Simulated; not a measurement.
**F on a Mo(110) slab cut from the Im-3m phase: a line through a two-coordinate scan**

Program: an electronic-structure code. Level of theory: DFT PBE, scalar-relativistic, plane waves, PAW. These are calculated values, not measurements.

### Step 1. Starting point

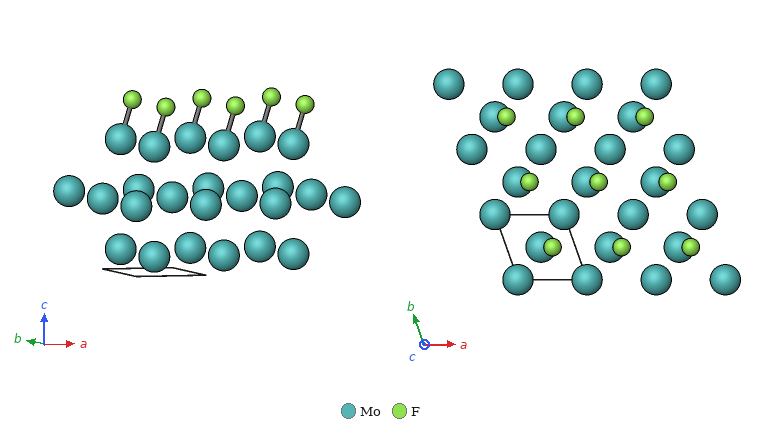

Start, viewed from the side (left, normal up) and from above (right); molybdenum teal, fluorine green; 3×3 surface cells (two deep in side views), with atoms on the cell's edges repeated; the outline under the slab is one cell, and the vacuum is left out.

As a file:

```
CELL_PARAMETERS angstrom
2.73702 0.00000 0.00000
-0.91234 2.58049 0.00000
0.00000 0.00000 21.30821
ATOMIC_POSITIONS crystal
Mo 0.50000 0.50000 0.18772
Mo 0.00000 0.00000 0.28882
Mo 0.50000 0.50000 0.38991
F 0.66667 0.50000 0.46218
```

This is the start of the line's first point, built on a substrate relaxed beforehand with the same method.

### Step 2. What is varied

Atoms count from 1 in the order of the input.

F is moved along a line over the surface and along the normal, above a rigid substrate.

The axes are (1) position of F4 along the first surface vector, from above Mo3: 6 values from 0.00 to 2.28 Å, periodic; (2) height of F4 above the plane of Mo3: 7 values from 1.17 to 3.87 Å.

Nothing else is relaxed. Points are written as (first, second).

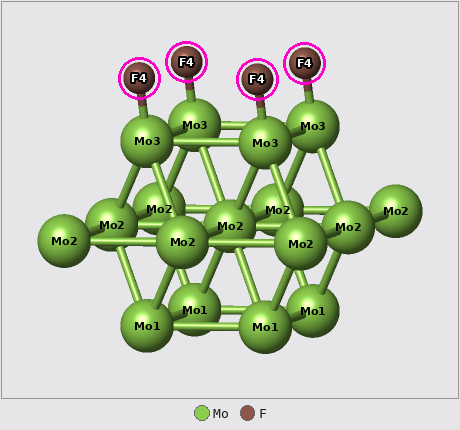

The geometry at (0.46 Å, 1.54 Å). Rings mark the moved atoms.

### Step 3. Point (0.46 Å, 1.54 Å)

The cell repeats along c, and a dipole correction in the vacuum removes the field between the copies.

Input file input.yaml:

```yaml
crystal:
  lattice:
    - [2.7370203482, 0.0, 0.0]
    - [-0.9123401161, 2.5804875313, 0.0]
    - [0.0, 0.0, 21.3082144315]
  atoms:
    - { symbol: Mo, position: [0.5, 0.5, 0.1877210319] }
    - { symbol: Mo, position: [0.0, 0.0, 0.2888163121] }
    - { symbol: Mo, position: [0.5, 0.5, 0.3899066465] }
    - { symbol: F, position: [0.6666666667, 0.5, 0.4621792437], spin: 1.0 }
basis:
  ecutwfc: 420
kpoints:
  mp_grid: { grid: [10, 10, 1] }
hamiltonian:
  xc: pbe
scf:
  occupations: { method: gaussian, width: 0.1 }
output:
  forces: true
  eigenvalues: true
  populations: true
magnetization:
  spin_polarized: true
efield:
  axis: 3
  dipole_correction: true
  ramp_width: 0.04
```

The run is started by

```bash
$ dft run input.yaml --threads 1 --pin off --max-ram 3072MiB --backend cpu --events-out ev --progress --plain --runs-dir out
```

Q: Estimate wall time and peak memory on 1 thread of Arm Neoverse V1, shared host.

About 78 s, with a peak of 0.58 GiB.
